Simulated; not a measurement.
# Single-point calculation, with input and output: Co$_{3}$W (part 1 of 2)

The run: single-point calculation of Co$_{3}$W (P4mm, 12 atoms in the cell). Method and program: DFT r2SCAN, scalar-relativistic, plane waves, PAW, spin-polarised.

The structure derives from a Materials Project entry. It belongs to a series of runs on one base structure; here: the crystal opened by +1.00 A across the cut. Figures and captions count atoms from 1; the log counts them from 0 in places.

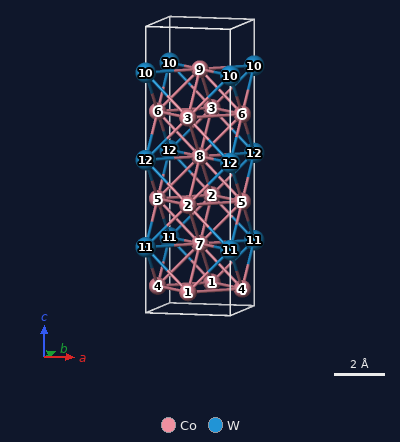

The structure (ball-and-stick view of the cell of the calculation, seen slightly off an axis; atoms are numbered from 1 in the order of the input). An atom can appear more than once, as a periodic image.

**Input**
```yaml
crystal:
  lattice:
    - [0.0, -3.564662339, 0.0]
    - [0.0, 0.0, -3.564662339]
    - [11.6939870169, 0.0, 0.0]
  atoms:
    - { symbol: Co, position: [0.5, 1.0, 0.0761919224], spin: -0.53 }
    - { symbol: Co, position: [0.5, 1.0, 0.3810205779], spin: -0.53 }
    - { symbol: Co, position: [0.5, 1.0, 0.6858492333], spin: -0.53 }
    - { symbol: Co, position: [1.0, 0.5, 0.0761919224], spin: -0.53 }
    - { symbol: Co, position: [1.0, 0.5, 0.3810205779], spin: -0.53 }
    - { symbol: Co, position: [1.0, 0.5, 0.6858492333], spin: -0.53 }
    - { symbol: Co, position: [0.5, 0.5, 0.2286062501], spin: -0.53 }
    - { symbol: Co, position: [0.5, 0.5, 0.5334349056], spin: -0.53 }
    - { symbol: Co, position: [0.5, 0.5, 0.838263561], spin: -0.53 }
    - { symbol: W, position: [0.0, 0.0, 0.838263561], spin: 0.2 }
    - { symbol: W, position: [0.0, 0.0, 0.2286062501], spin: 0.2 }
    - { symbol: W, position: [0.0, 0.0, 0.5334349056], spin: 0.2 }
basis:
  ecutwfc: 500
kpoints:
  mp_grid: { grid: [13, 13, 5] }
hamiltonian:
  xc: r2scan
scf:
  occupations: { method: gaussian, width: 0.15 }
output:
  forces: true
  stress: true
  eigenvalues: true
  populations: true
  write_density: true
  write_potential: true
  elf: true
  volumetric_format: npy
magnetization:
  spin_polarized: true
```

Machine: 2 threads of Oxide Virtual Turin-like (Zen 5), 32 GiB of memory available, shared host.

Command:
```bash
dft run input.yaml --threads 2 --pin off --max-ram 5120MiB --backend cpu --events-out ev --progress --plain --runs-dir out
```

**What the program printed**
```
Engine: dft, x86_64-unknown-linux-gnu
Pseudopotentials: kind: paw
Pseudopotential: Co, paw, valence charge 17, recommended cutoff 500 eV (meta_gga), Co.paw
Pseudopotential: W, paw, valence charge 14, recommended cutoff 500 eV (meta_gga), W.paw
Functional definition: r2SCAN
  parameter k0 = 0.174
  parameter k1 = 0.065
  parameter a1 = 4.9479
  exchange = r2scan_x(k0 = k0, k1 = k1, a1 = a1)
  correlation = r2scan_c
Crystal: 12 atoms, lattice volume = 148.593 Å³
Basis set: ecut = 500 eV, 3803 PW (Γ), exchange–correlation on 108×108×360 points (64 copies of the dense FFT grid, shifted against one another)
Bands: 121, of which v1, the nominal top of the filled ones, is band 98 counted from 1 (97 counted from 0)
Symmetry: 8 space group operations
Space group: P4mm (ITA 99), of the structure as read, at distance tolerance 5.3e-5 Å
Magnetic group: BNS 99.163 (UNI 823), of the structure as read, at distance tolerance 5.3e-5 Å
k-points: 84 of 845 (time reversal used)
Non-local potential: Co, projectors of the file, l = 0: 3, l = 1: 2, l = 2: 3, l = 3: 1
Non-local potential: W, projectors of the file, l = 0: 3, l = 1: 2, l = 2: 2, l = 3: 1
PAW form: soft (Blöchl's): semilocal exchange-correlation on the pseudo side does not see the compensation charge
PAW frozen core: Co, regenerated for the run's functional (the file was generated under x = pbe(κ = 0.804, μ = 0.2195149727645171), c = pbe(β = 0.06672455060314922))
PAW frozen core: W, regenerated for the run's functional (the file was generated under x = pbe(κ = 0.804, μ = 0.2195149727645171), c = pbe(β = 0.06672455060314922))
PAW one-centre angular grid: Co, 590 points (default); XC on 160 Gauss nodes
PAW one-centre angular grid: W, 590 points (default); XC on 160 Gauss nodes
Initial density: superposition of atomic densities (chi_scale 0.1, normalization cell)
Starting moments: Σ|m| = 5.37 μB on 12 of 12 sites
Initial wavefunctions: pseudopotential atomic-orbital guess
Functional: x = r2scan, c = r2scan; τ floored in thin density (d = 2e-4 eV/Å³)
SCF iter   1: F=—  HF=-77363.606314 eV  |F-HF|=—  |Δ(HF+E_count)|=         —  Δρ=5.19e-2 (↑5.19e-2 ↓4.22e-2)  dr2=1.28e1  dr2_τ=1.03e-1  dr2_m=1.55e-1  M=-3.622 μB ∫|m|=5.284 μB  β_m=1.00  ethr=3.10e-3  ⟨swp⟩=5.5  Hψ=66764  notcnv=0  defer=130
Mixer restart at iter 1: flushing history
preconditioner: auto → Kerker (q_TF=auto, 2.855 Å⁻¹)  [metal: Δε(μ)=0.001 eV  Ē_g=5.575 eV  σ=0.150 eV  W_gap=0.00  n_scr=66 (ndim 8)  ℏωp=30.3 eV  f_vac=0.000  D(μ)=10.18/eV (n_scr^D=92)]
spin=Collinear: Kerker preconditioning applied to the charge; magnetization (m = ρ↑ − ρ↓) channel mixes plain (no charge-response kernel on spin).
SCF iter   2: F=—  HF=-77362.671700 eV  |F-HF|=—  |Δ(HF+E_count)|=   9.35e-1  Δρ=2.42e-2 (↑2.42e-2 ↓2.22e-2)  dr2=9.81e0  dr2_τ=5.02e-2  dr2_m=3.86e-2  M=-3.519 μB ∫|m|=5.605 μB  β_m=1.00  ethr=3.10e-3  ⟨swp⟩=2.4  Hψ=32201  notcnv=0  defer=1871  κ⁻¹=1.0e0(r=1)
SCF iter   3: F=—  HF=-77365.496524 eV  |F-HF|=—  |Δ(HF+E_count)|=    2.82e0  Δρ=2.17e-2 (↑2.17e-2 ↓2.09e-2)  dr2=9.32e0  dr2_τ=1.22e-2  dr2_m=2.47e-2  M=-3.502 μB ∫|m|=5.734 μB  β_m=1.00  ethr=3.10e-3  ⟨swp⟩=2.0  Hψ=22049  notcnv=0  defer=1872  κ⁻¹=1.3e-2(r=2)
SCF iter   4: F=—  HF=-77371.551641 eV  |F-HF|=—  |Δ(HF+E_count)|=    6.06e0  Δρ=1.25e-2 (↑1.14e-2 ↓1.25e-2)  dr2=4.03e0  dr2_τ=1.26e-2  dr2_m=1.67e-2  M=-3.598 μB ∫|m|=6.249 μB  β_m=1.00  ethr=3.10e-3  ⟨swp⟩=3.0  Hψ=34195  notcnv=0  defer=1866  κ⁻¹=6.9e-3(r=3)
SCF iter   5: F=—  HF=-77368.979000 eV  |F-HF|=—  |Δ(HF+E_count)|=    2.57e0  Δρ=1.31e-2 (↑1.31e-2 ↓1.16e-2)  dr2=9.88e-1  dr2_τ=1.63e-2  dr2_m=1.63e-2  M=-3.919 μB ∫|m|=6.625 μB  β_m=1.00  ethr=2.07e-3  ⟨swp⟩=3.1  Hψ=33962  notcnv=0  defer=1971  κ⁻¹=4.6e-3(r=4)
SCF iter   6: F=—  HF=-77371.337741 eV  |F-HF|=—  |Δ(HF+E_count)|=    2.36e0  Δρ=8.53e-3 (↑8.53e-3 ↓7.55e-3)  dr2=3.99e-1  dr2_τ=1.46e-3  dr2_m=3.04e-2  M=-4.255 μB ∫|m|=6.722 μB  β_m=1.00  ethr=5.06e-4  ⟨swp⟩=3.0  Hψ=38648  notcnv=0  defer=1971  κ⁻¹=2.4e-3(r=5)
SCF iter   7: F=—  HF=-77371.663338 eV  |F-HF|=—  |Δ(HF+E_count)|=         —  Δρ=1.78e-2 (↑1.78e-2 ↓1.62e-2)  dr2=3.29e-1  dr2_τ=4.27e-3  dr2_m=3.71e-1  M=-4.645 μB ∫|m|=7.126 μB  β_m=1.00  ethr=2.05e-4  ⟨swp⟩=2.9  Hψ=39815  notcnv=0  defer=1992  κ⁻¹=2.4e-3(r=5)
SCF iter   8: F=—  HF=-77371.604076 eV  |F-HF|=—  |Δ(HF+E_count)|=   5.93e-2  Δρ=8.16e-3 (↑8.16e-3 ↓7.78e-3)  dr2=2.38e-1  dr2_τ=1.36e-3  dr2_m=7.49e-2  M=-4.676 μB ∫|m|=7.185 μB  β_m=1.00  ethr=1.69e-4  ⟨swp⟩=1.4  Hψ=20468  notcnv=0  defer=1992  κ⁻¹=2.3e-3(r=6)
SCF iter   9: F=—  HF=-77371.579815 eV  |F-HF|=—  |Δ(HF+E_count)|=   2.43e-2  Δρ=7.28e-3 (↑7.28e-3 ↓6.78e-3)  dr2=1.58e-1  dr2_τ=1.24e-3  dr2_m=5.15e-2  M=-4.633 μB ∫|m|=7.420 μB  β_m=1.00  ethr=1.22e-4  ⟨swp⟩=2.1  Hψ=28238  notcnv=0  defer=1989  κ⁻¹=7.3e-4(r=7)
SCF iter  10: F=—  HF=-77371.634943 eV  |F-HF|=—  |Δ(HF+E_count)|=   5.51e-2  Δρ=6.76e-3 (↑6.76e-3 ↓5.90e-3)  dr2=1.09e-1  dr2_τ=9.36e-4  dr2_m=2.12e-2  M=-4.487 μB ∫|m|=8.228 μB  β_m=1.00  ethr=8.12e-5  ⟨swp⟩=2.0  Hψ=39329  notcnv=0  defer=1971  κ⁻¹=1.7e-4(r=8)
SCF iter  11: F=—  HF=-77371.710483 eV  |F-HF|=—  |Δ(HF+E_count)|=   7.55e-2  Δρ=4.14e-3 (↑3.81e-3 ↓4.14e-3)  dr2=1.99e-2  dr2_τ=2.76e-4  dr2_m=1.65e-2  M=-4.393 μB ∫|m|=8.528 μB  β_m=1.00  ethr=5.61e-5  ⟨swp⟩=2.1  Hψ=29962  notcnv=0  defer=1977  κ⁻¹=2.3e-4(r=8)
SCF iter  12: F=—  HF=-77371.737735 eV  |F-HF|=—  |Δ(HF+E_count)|=   2.73e-2  Δρ=3.78e-3 (↑3.07e-3 ↓3.78e-3)  dr2=7.61e-3  dr2_τ=1.95e-4  dr2_m=1.43e-2  M=-4.341 μB ∫|m|=8.716 μB  β_m=1.00  ethr=1.02e-5  ⟨swp⟩=2.0  Hψ=37135  notcnv=0  defer=2008  κ⁻¹=1.2e-4(r=8)
SCF iter  13: F=—  HF=-77371.757021 eV  |F-HF|=—  |Δ(HF+E_count)|=   1.93e-2  Δρ=2.41e-3 (↑1.90e-3 ↓2.41e-3)  dr2=7.66e-3  dr2_τ=7.25e-5  dr2_m=5.00e-3  M=-4.289 μB ∫|m|=9.117 μB  β_m=1.00  ethr=3.90e-6  ⟨swp⟩=2.1  Hψ=36239  notcnv=0  defer=2034  κ⁻¹=4.8e-5(r=8)
SCF iter  14: F=—  HF=-77371.764005 eV  |F-HF|=—  |Δ(HF+E_count)|=   6.98e-3  Δρ=1.06e-3 (↑1.06e-3 ↓1.02e-3)  dr2=3.34e-3  dr2_τ=1.97e-5  dr2_m=1.04e-3  M=-4.259 μB ∫|m|=9.391 μB  β_m=1.00  ethr=3.90e-6  ⟨swp⟩=2.0  Hψ=36367  notcnv=0  defer=2073  κ⁻¹=2.9e-4(r=8)
SCF iter  15: F=—  HF=-77371.770073 eV  |F-HF|=—  |Δ(HF+E_count)|=   6.07e-3  Δρ=7.78e-4 (↑7.78e-4 ↓7.09e-4)  dr2=1.96e-3  dr2_τ=2.77e-5  dr2_m=3.19e-4  M=-4.232 μB ∫|m|=9.586 μB  β_m=1.00  ethr=1.71e-6  ⟨swp⟩=2.2  Hψ=36694  notcnv=0  defer=2073  κ⁻¹=3.9e-4(r=8)
SCF iter  16: F=—  HF=-77371.772281 eV  |F-HF|=—  |Δ(HF+E_count)|=   2.21e-3  Δρ=4.99e-4 (↑3.95e-4 ↓4.99e-4)  dr2=5.91e-4  dr2_τ=1.33e-5  dr2_m=6.61e-5  M=-4.210 μB ∫|m|=9.730 μB  β_m=1.00  ethr=1.00e-6  ⟨swp⟩=2.4  Hψ=37417  notcnv=0  defer=2049  κ⁻¹=3.8e-4(r=8)
SCF iter  17: F=—  HF=-77371.772235 eV  |F-HF|=—  |Δ(HF+E_count)|=   4.61e-5  Δρ=3.02e-4 (↑3.02e-4 ↓2.37e-4)  dr2=2.14e-4  dr2_τ=5.55e-6  dr2_m=3.61e-5  M=-4.212 μB ∫|m|=9.704 μB  β_m=1.00  ethr=3.03e-7  ⟨swp⟩=2.0  Hψ=36786  notcnv=0  defer=2029  κ⁻¹=5.7e-4(r=8)
SCF iter  18: F=—  HF=-77371.772418 eV  |F-HF|=—  |Δ(HF+E_count)|=   1.84e-4  Δρ=3.10e-4 (↑1.87e-4 ↓3.10e-4)  dr2=7.38e-5  dr2_τ=1.80e-6  dr2_m=6.26e-5  M=-4.205 μB ∫|m|=9.760 μB  β_m=1.00  ethr=1.10e-7  ⟨swp⟩=2.1  Hψ=36706  notcnv=0  defer=2029  κ⁻¹=5.0e-4(r=8)
SCF iter  19: F=—  HF=-77371.772499 eV  |F-HF|=—  |Δ(HF+E_count)|=   8.10e-5  Δρ=1.96e-4 (↑1.96e-4 ↓1.34e-4)  dr2=4.92e-5  dr2_τ=1.13e-6  dr2_m=2.29e-5  M=-4.212 μB ∫|m|=9.719 μB  β_m=1.00  ethr=3.79e-8  ⟨swp⟩=2.4  Hψ=36582  notcnv=0  defer=2028  κ⁻¹=9.1e-4(r=8)
SCF iter  20: F=—  HF=-77371.772541 eV  |F-HF|=—  |Δ(HF+E_count)|=   4.21e-5  Δρ=1.66e-4 (↑9.64e-5 ↓1.66e-4)  dr2=1.92e-5  dr2_τ=4.69e-7  dr2_m=1.93e-5  M=-4.209 μB ∫|m|=9.749 μB  β_m=1.00  ethr=2.52e-8  ⟨swp⟩=2.1  Hψ=36656  notcnv=0  defer=2028  κ⁻¹=7.0e-4(r=8)
SCF iter  21: F=—  HF=-77371.772553 eV  |F-HF|=—  |Δ(HF+E_count)|=   1.19e-5  Δρ=5.80e-5 (↑4.00e-5 ↓5.80e-5)  dr2=6.39e-6  dr2_τ=1.34e-7  dr2_m=2.04e-6  M=-4.211 μB ∫|m|=9.737 μB  β_m=1.00  ethr=9.85e-9  ⟨swp⟩=2.0  Hψ=36628  notcnv=0  defer=2028  κ⁻¹=1.3e-4(r=8)
SCF iter  22: F=—  HF=-77371.772557 eV  |F-HF|=—  |Δ(HF+E_count)|=   4.15e-6  Δρ=4.30e-5 (↑3.39e-5 ↓4.30e-5)  dr2=3.60e-6  dr2_τ=4.80e-8  dr2_m=1.38e-6  M=-4.210 μB ∫|m|=9.736 μB  β_m=1.00  ethr=3.28e-9  ⟨swp⟩=2.0  Hψ=32593  notcnv=0  defer=2028  κ⁻¹=1.5e-4(r=8)
SCF iter  23: F=—  HF=-77371.772559 eV  |F-HF|=—  |Δ(HF+E_count)|=   1.63e-6  Δρ=2.38e-5 (↑1.66e-5 ↓2.38e-5)  dr2=1.70e-6  dr2_τ=2.03e-8  dr2_m=2.24e-7  M=-4.211 μB ∫|m|=9.729 μB  β_m=1.00  ethr=1.85e-9  ⟨swp⟩=2.5  Hψ=38695  notcnv=0  defer=2028  κ⁻¹=1.3e-4(r=8)
SCF iter  24: F=—  HF=-77371.772558 eV  |F-HF|=—  |Δ(HF+E_count)|=   8.46e-7  Δρ=1.54e-5 (↑1.54e-5 ↓9.74e-6)  dr2=3.56e-7  dr2_τ=7.35e-9  dr2_m=1.38e-7  M=-4.210 μB ∫|m|=9.737 μB  β_m=1.00  ethr=8.72e-10  ⟨swp⟩=2.6  Hψ=38152  notcnv=0  defer=2028  κ⁻¹=3.2e-4(r=8)
SCF iter  25: F=—  HF=-77371.772559 eV  |F-HF|=—  |Δ(HF+E_count)|=   9.59e-7  Δρ=9.58e-6 (↑9.58e-6 ↓5.84e-6)  dr2=2.32e-7  dr2_τ=3.44e-9  dr2_m=3.12e-8  M=-4.210 μB ∫|m|=9.735 μB  β_m=1.00  ethr=1.82e-10  ⟨swp⟩=2.0  Hψ=36127  notcnv=0  defer=2026  κ⁻¹=6.1e-5(r=8)
SCF iter  26: F=—  HF=-77371.772560 eV  |F-HF|=—  |Δ(HF+E_count)|=   4.88e-7  Δρ=7.40e-6 (↑4.38e-6 ↓7.40e-6)  dr2=1.15e-7  dr2_τ=1.73e-9  dr2_m=1.91e-8  M=-4.211 μB ∫|m|=9.733 μB  β_m=1.00  ethr=1.19e-10  ⟨swp⟩=3.0  Hψ=40688  notcnv=0  defer=2026  κ⁻¹=2.9e-5(r=8)
SCF iter  27: F=—  HF=-77371.772560 eV  |F-HF|=—  |Δ(HF+E_count)|=   4.71e-8  Δρ=4.53e-6 (↑2.68e-6 ↓4.53e-6)  dr2=5.24e-8  dr2_τ=7.62e-10  dr2_m=7.32e-9  M=-4.211 μB ∫|m|=9.733 μB  β_m=1.00  ethr=5.92e-11  ⟨swp⟩=2.0  Hψ=33196  notcnv=0  defer=2026  κ⁻¹=3.0e-5(r=8)
SCF iter  28: F=—  HF=-77371.772560 eV  |F-HF|=—  |Δ(HF+E_count)|=   5.00e-8  Δρ=3.25e-6 (↑1.94e-6 ↓3.25e-6)  dr2=1.89e-8  dr2_τ=1.40e-10  dr2_m=6.34e-9  M=-4.211 μB ∫|m|=9.733 μB  β_m=1.00  ethr=2.69e-11  ⟨swp⟩=2.0  Hψ=36131  notcnv=0  defer=2026  κ⁻¹=1.1e-4(r=8)
SCF iter  29: F=—  HF=-77371.772560 eV  |F-HF|=—  |Δ(HF+E_count)|=   2.65e-8  Δρ=1.34e-6 (↑1.19e-6 ↓1.34e-6)  dr2=6.57e-9  dr2_τ=6.77e-11  dr2_m=7.79e-10  M=-4.211 μB ∫|m|=9.734 μB  β_m=1.00  ethr=9.71e-12  ⟨swp⟩=2.5  Hψ=37333  notcnv=0  defer=2026  κ⁻¹=2.4e-4(r=8)
SCF iter  30: F=-77371.772560 eV  HF=-77371.772560 eV  |F-HF|=7.28e-11  |Δ(HF+E_count)|=  4.22e-10  Δρ=9.38e-7 (↑9.38e-7 ↓8.19e-7)  dr2=3.44e-9  dr2_τ=5.09e-11  dr2_m=4.15e-10  M=-4.211 μB ∫|m|=9.734 μB  ethr=3.37e-12  ⟨swp⟩=13.0  Hψ=139459  notcnv=0
SCF 1 converged in 30 iterations: F = -77371.772560 eV  dr2 = 3.44e-9
  greatest PAW one-centre occupation: 1.004 electrons in one spin orbital (limit 2), on the Co atom at site 0 (counted from 0), in its partial waves of l = 1
```

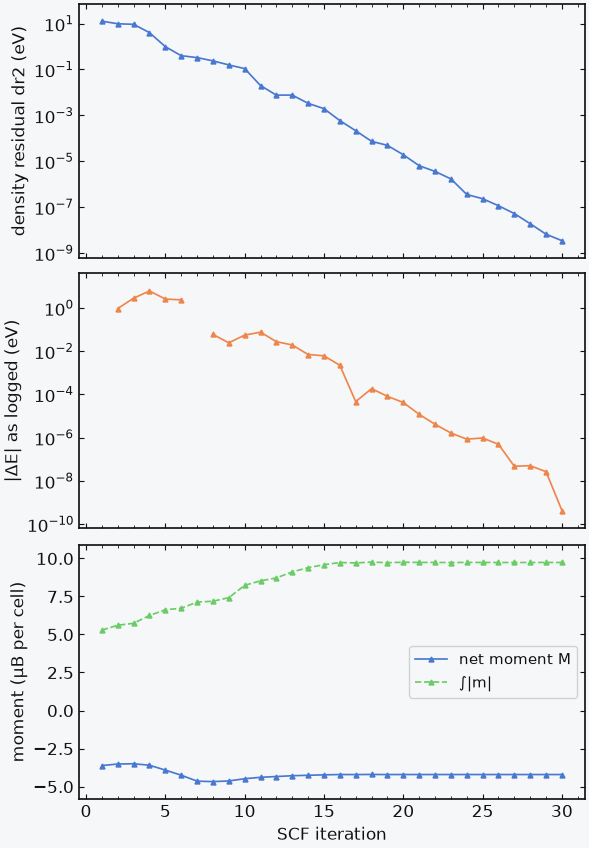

Convergence of the self-consistent field: density residual dr2, size of the energy change and magnetic moment against the SCF iteration. The residual falls almost steadily, with no more than small rises. The net moment goes from −3.6 to −4.2 μB per cell.

```
this state was not tested for a lower state beside it, because the mixer in use, unlike msr1, does not test its closes by its own steps (another_mixer; see scf.mixing.algorithm and scf.lower_state_search)
SCF converged after 30 iterations
Magnetization: -4.2106 μB (95.3947 up, 99.6053 down)
Absolute magnetization: 9.7380 μB (∫|ρ↑−ρ↓|, with the PAW one-centre terms)
Spin contamination: 1.5876 ħ² per cell (⟨S²⟩ above its minimum at these occupations)
Per-site moments (μB) at R_I (Å): [(-1.7145070480097755, 1.0397462263712751), (-0.5207204444663407, 1.039746226371275), (-0.6346752947479131, 1.039746226371275), (-1.7145070480097742, 1.0397462263712751), (-0.5207204444663404, 1.039746226371275), (-0.6346752947479126, 1.039746226371275), (0.5899756755472134, 1.0397462263712751), (-0.8473011308850491, 1.039746226371275), (1.1897103489556236, 1.039746226371275), (-0.1670036641174505, 1.039746226371275), (0.14268575936142, 1.0397462263712751), (0.18304756018609458, 1.039746226371275)]
Free energy (F): -77371.772560 eV
Harris-Foulkes:  -77371.772560 eV  (|F-HF|=7.28e-11)
Internal energy: -77371.721701 eV  (E = F + TS)
E sigma→0 (E₀):  -77371.747130 eV
Entropy (-TS):   -0.050859 eV (-4.238 meV/atom)
Fermi energy:    19.351923 eV
--- Per-component energies (eV) ---
  E_band       = -2730.258120
  E_kinetic    = 5452.804091
  E_local      = -32256.086234  (includes V_loc(G=0)·N_el)
  E_nonlocal   = 4110.742637
  E_hartree    = 13808.432287
  E_xc         = -2167.306417
  E_vxc        = -2852.487870  (∫ρ·V_xc dr)
  E_paw        = -39496.844649  (= ΣΔE_a)
  E_vpaw       = -4975.701713  (= ΣTr[D̂ρ^β])
  E_aug_tail   = 0.000194  (compensation charges beyond the density's cutoff)
  E_vtau       = 173.605956  (kinetic-family band-sum trace: ∫τ·v_τ [+ j·A + Jᵃ·Aᵃ] dr)
  E_ewald      = -26819.042908
  E_core_change = -4.420702  (= ΣΔE_core)
  E_smearing   = -0.050859  (= −TS)
  E_closure    = 0.000000  (closes the sum)
  Σ components = -77371.772560   (vs F -77371.772560, Δ=0.00e0)
```

Cost: the r2SCAN single point behind this (12 atoms in its input) took 12 min (wall time) on 2 threads of virtual AMD Turin (Zen 5). The machine was shared, so the time is rough. The program was a development build.
